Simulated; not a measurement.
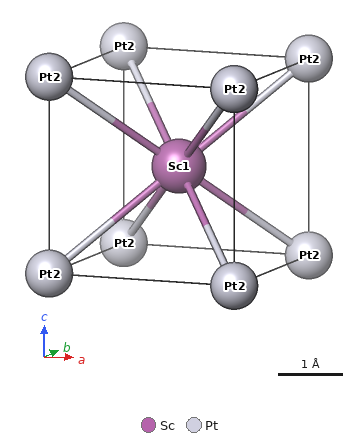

The structure as given in the input (ball-and-stick view of the cell of the calculation, seen slightly off an axis; atoms are numbered from 1 in the order of the input). An atom can appear more than once, as a periodic image.

# Run report: ScPt, single-point calculation

- system: ScPt (Pm-3m, 2 atoms in the cell)
- method: DFT PBEsol, scalar-relativistic, plane waves, PAW, no spin polarisation

The structure derives from an entry of the Crystallography Open Database. It belongs to a series of runs on one base structure; here: volume × 0.88. Figures and captions count atoms from 1; the log counts them from 0 in places.

Input file:
```yaml
crystal:
  lattice:
    - [3.1242644324, 0.0, 0.0]
    - [0.0, 3.1242644324, 0.0]
    - [0.0, 0.0, 3.1242644324]
  atoms:
    - { symbol: Sc, position: [0.5, 0.5, 0.5] }
    - { symbol: Pt, position: [0.0, 0.0, 0.0] }
basis:
  ecutwfc: 420
kpoints:
  mp_grid: { grid: [14, 14, 14] }
hamiltonian:
  xc: pbesol
scf:
  occupations: { method: gaussian, width: 0.1 }
output:
  forces: true
  stress: true
  eigenvalues: true
```

Run on 1 thread of Arm Neoverse V1, 24 GiB of memory available, shared host.

Launch command:
```bash
dft run input.yaml --threads 1 --pin off --max-ram 2560MiB --backend cpu --events-out ev --progress --plain --runs-dir out
```

Log:
```
Engine: dft, aarch64-unknown-linux-gnu
Pseudopotentials: kind: paw
Pseudopotential: Sc, paw, valence charge 11, recommended cutoff 420 eV (normal), Sc.paw
Pseudopotential: Pt, paw, valence charge 18, recommended cutoff 420 eV (normal), Pt.paw
Functional definition: PBEsol
  exchange = pbesol_x
  correlation = pbesol_c
Crystal: 2 atoms, lattice volume = 30.496 Å³
Basis set: ecut = 420 eV, 619 PW (Γ), exchange–correlation on 48×48×48 points (8 copies of the dense FFT grid, shifted against one another)
Bands: 19, of which v1, the nominal top of the filled ones, is band 15 counted from 1 (14 counted from 0)
Symmetry: 48 space group operations
Space group: Pm-3m (ITA 221), of the structure as read, at distance tolerance 3.1e-5 Å
k-points: 120 of 2744
Non-local potential: Sc, projectors of the file, l = 0: 3, l = 1: 2, l = 2: 3, l = 3: 1
Non-local potential: Pt, projectors of the file, l = 0: 3, l = 1: 2, l = 2: 2, l = 3: 1
PAW form: soft (Blöchl's): semilocal exchange-correlation on the pseudo side does not see the compensation charge
PAW frozen core: Sc, regenerated for the run's functional, and the local potential with it (the file was generated under x = pbe(κ = 0.804, μ = 0.2195149727645171), c = pbe(β = 0.06672455060314922))
PAW frozen core: Pt, regenerated for the run's functional, and the local potential with it (the file was generated under x = pbe(κ = 0.804, μ = 0.2195149727645171), c = pbe(β = 0.06672455060314922))
PAW one-centre angular grid: Sc, 590 points (default); XC on 64 Gauss nodes
PAW one-centre angular grid: Pt, 590 points (default); XC on 64 Gauss nodes
Initial density: superposition of atomic densities (neutral atoms: chi_scale 0, normalization atom), corrected by the library's trained network
Initial wavefunctions: pseudopotential atomic-orbital guess
Functional: x = pbesol(κ = 0.804, μ = 0.12345679012345678), c = pbesol(β = 0.046)
SCF iter   1: F=—  HF=-14497.319458 eV  |F-HF|=—  |Δ(HF+E_count)|=         —  Δρ=8.67e-3  dr2=2.64e-2  ethr=1.77e-3  ⟨swp⟩=4.4  Hψ=8970  notcnv=0
preconditioner: auto → none  [metal: Δε(μ)=0.017 eV  Ē_g=13.965 eV  σ=0.100 eV  W_gap=0.09  n_scr=6 (ndim 8)  ℏωp=29.3 eV  f_vac=0.000  D(μ)=1.17/eV (n_scr^D=6)  sad-step TF]
SCF iter   2: F=—  HF=-14497.315057 eV  |F-HF|=—  |Δ(HF+E_count)|=   4.40e-3  Δρ=4.69e-3  dr2=8.42e-3  ethr=9.09e-5  ⟨swp⟩=1.8  Hψ=3421  notcnv=0  defer=18
SCF iter   3: F=—  HF=-14497.313130 eV  |F-HF|=—  |Δ(HF+E_count)|=   1.93e-3  Δρ=4.40e-4  dr2=7.90e-5  ethr=2.90e-5  ⟨swp⟩=2.0  Hψ=2886  notcnv=0  defer=20
SCF iter   4: F=—  HF=-14497.313137 eV  |F-HF|=—  |Δ(HF+E_count)|=   6.61e-6  Δρ=3.32e-5  dr2=2.43e-7  ethr=2.72e-7  ⟨swp⟩=2.1  Hψ=2869  notcnv=0  defer=20
iter 5 did not close the SCF: its close was put off for the readings that it lacked (scf_convergence_deferred on its scf_iter line)
SCF iter   5: F=-14497.313137 eV  HF=-14497.313137 eV  |F-HF|=1.03e-9  |Δ(HF+E_count)|=   7.06e-8  Δρ=3.10e-6  dr2=1.66e-9  ethr=8.39e-10  ⟨swp⟩=2.2  Hψ=4008  notcnv=0  defer=20
SCF iter   6: F=-14497.313137 eV  HF=-14497.313137 eV  |F-HF|=1.86e-10  |Δ(HF+E_count)|=  4.02e-10  Δρ=9.41e-7  dr2=2.05e-10  ethr=5.73e-12  ⟨swp⟩=2.9  Hψ=7460  notcnv=0
the search or the solves at the SCF's close seem to have found levels that the self-consistency loop had missed (the run counts 1). By its estimate they hold under 1e-12 electrons; where the run keeps them, the occupations were computed again with them
SCF 1 converged in 6 iterations: F = -14497.313137 eV  dr2 = 2.05e-10
  greatest PAW one-centre occupation: 1.000 electrons in one spin orbital (limit 2), on the Pt atom at site 1 (counted from 0), in its partial waves of l = 0
```

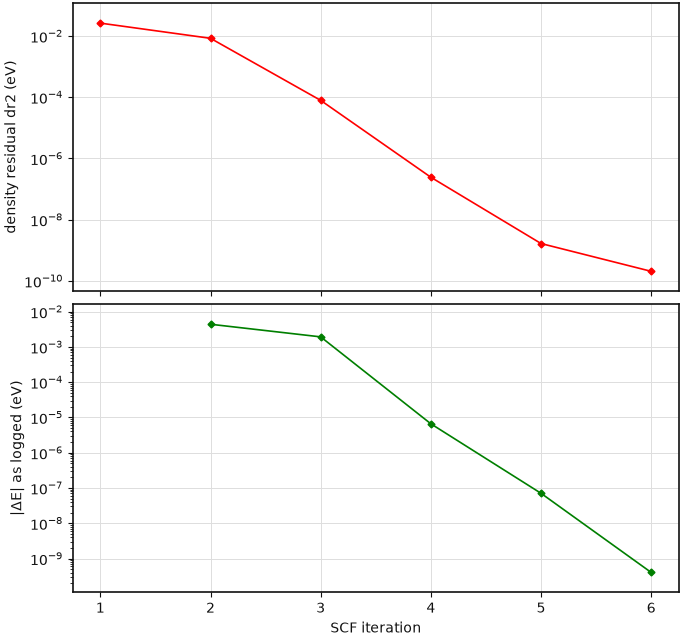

Convergence of the self-consistent field: density residual dr2 and size of the energy change against the SCF iteration. The residual falls at every step.

```
SCF converged after 6 iterations
Free energy (F): -14497.313137 eV
Harris-Foulkes:  -14497.313137 eV  (|F-HF|=1.86e-10)
Internal energy: -14497.307614 eV  (E = F + TS)
E sigma→0 (E₀):  -14497.310375 eV
Entropy (-TS):   -0.005523 eV (-2.761 meV/atom)
Fermi energy:    20.079780 eV
--- Per-component energies (eV) ---
  E_band       = -254.723147
  E_kinetic    = 910.187627
  E_local      = -2264.638580  (includes V_loc(G=0)·N_el)
  E_nonlocal   = 285.865284
  E_hartree    = 830.500795
  E_xc         = -368.737259
  E_vxc        = -437.658034  (∫ρ·V_xc dr)
  E_paw        = -10249.436302  (= ΣΔE_a)
  E_vpaw       = -409.480983  (= ΣTr[D̂ρ^β])
  E_aug_tail   = 0.000225  (compensation charges beyond the density's cutoff)
  E_ewald      = -3641.465410
  E_core_change = 0.416006  (= ΣΔE_core)
  E_smearing   = -0.005523  (= −TS)
  E_closure    = 0.000000  (closes the sum)
  Σ components = -14497.313137   (vs F -14497.313137, Δ=0.00e0)
--- Forces (eV/Å), atoms counted from 1 ---
  atom   1  Sc     0.00000000     0.00000000    -0.00000000
  atom   2  Pt    -0.00000000     0.00000000    -0.00000000
  max |Σ_I F_I| component: 1.38e-29 eV/Å
--- Stress (GPa, compression-positive) ---
       25.481324      -0.000000       0.000000
        0.000000      25.481324       0.000000
        0.000000       0.000000      25.481324
  P = ⅓ Tr σ = 25.4813 GPa (254.813 kbar)
--- Band table (eV; the first three rows and the last of 120) ---
  k-point 0: bands = ["-78.9770", "-33.1621", "-33.1621", "-33.1621", "-29.1303", "-7.7442", "-7.7442", "-7.7442", "11.1957", "13.8306", "13.8306", "16.8342", "16.8342", "16.8342", "21.7620", "21.7620", "24.2051", "24.2051", "24.2051"]
  k-point 1: bands = ["-78.9770", "-33.1662", "-33.1618", "-33.1618", "-29.1273", "-7.7655", "-7.7435", "-7.7435", "11.3048", "13.8705", "13.9079", "16.8104", "16.8104", "16.8565", "21.6648", "21.7895", "23.9365", "23.9365", "24.1565"]
  k-point 2: bands = ["-78.9767", "-33.1775", "-33.1610", "-33.1610", "-29.1188", "-7.8249", "-7.7418", "-7.7418", "11.6221", "13.9866", "14.1326", "16.7449", "16.7449", "16.9201", "21.3912", "21.8414", "23.3453", "23.3453", "24.0195"]
  k-point 119: bands = ["-78.9716", "-33.2164", "-33.2164", "-33.2164", "-29.0152", "-8.0572", "-8.0572", "-8.0572", "15.1790", "15.1790", "15.1790", "18.3108", "18.3108", "18.3108", "18.4554", "18.4554", "23.9446", "24.4456", "24.4456"]
```

Results in brief:

- outcome: converged
- space group (tolerance 0.01 Å): Pm-3m (221)
- electrons treated: 29
- free energy: −14497.3131 eV
- Fermi energy: 20.080 eV
- gap on the k-point mesh: none (metallic)
- pressure: 25.48 GPa
- largest force (length of the vector): under 0.001 eV/Å
- wall time: 4.4 s
- peak memory: 0.35 GiB

Spin–orbit coupling is left out, which matters for Pt. The cell is under a pressure of 25 GPa at this level, so it is not at its equilibrium volume.
